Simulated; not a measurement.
# SrHfO₃: Seebeck coefficient, conductivity and power factor with holes

SrHfO₃ (space group P4mm, No. 99); a = 4.099 Å and c = 4.134 Å, at 600 K. Bands from the unnamed code (r²SCAN, 10 × 10 × 10 k-points) were interpolated to a fine mesh. The curves assume rigid bands and one relaxation time τ for all carriers. The cell was relaxed with PBEsol.

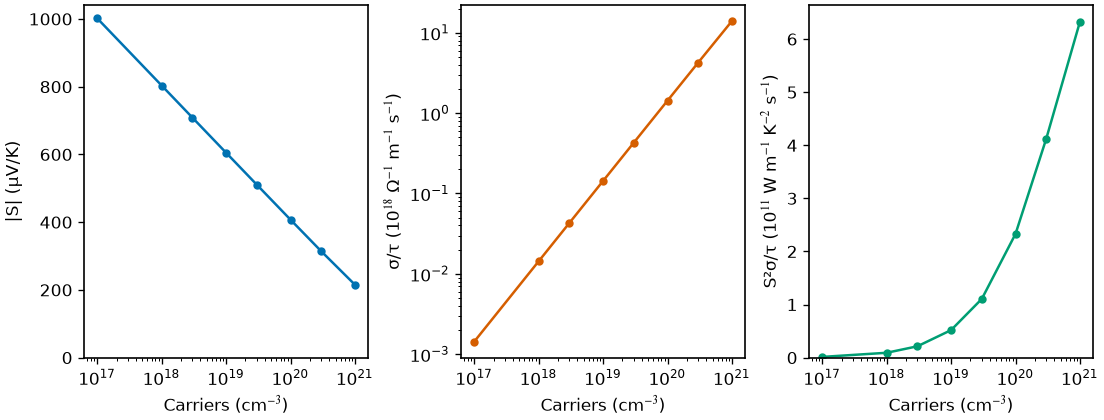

More holes conduct better but lower |S|; S²σ weighs the two. Here S²σ/τ still rises at 10²¹ cm⁻³, the heaviest doping shown, where |S| is 215 µV/K. To turn this into a power factor one needs τ, which these bands don't give: with τ = 10 fs it would be 63 µW cm⁻¹ K⁻². A crystal with so wide a gap can hardly be doped like this; the curves show what its bands alone would give. Holes in wide-gap oxides tend to be trapped, so they may not conduct in bands at all. The bands have no spin–orbit coupling, which in a crystal with Hf shifts and splits the band edges somewhat. The run says nothing on whether this crystal structure is the stable one.

Values given without a source come from calculations.

Wall times in the study that this comes from, which may hold more runs than are used here (unnamed code, r2SCAN, SrHfO3, 5 atoms, k-mesh 6×6×6, cutoff 600 eV), all on 4 threads of Arm Neoverse V2, shared host:

| run | dense mesh | wall time |
| --- | --- | --- |
| SCF | – | 8.9 s |
| SCF, dense-mesh levels and bands, from a saved state | 10×10×10 | 24 s |
| SCF and states at listed k-points, from a saved state | – | 24 s |

Each time is that of one step. Some steps read the files of earlier runs, which need not all be listed here.
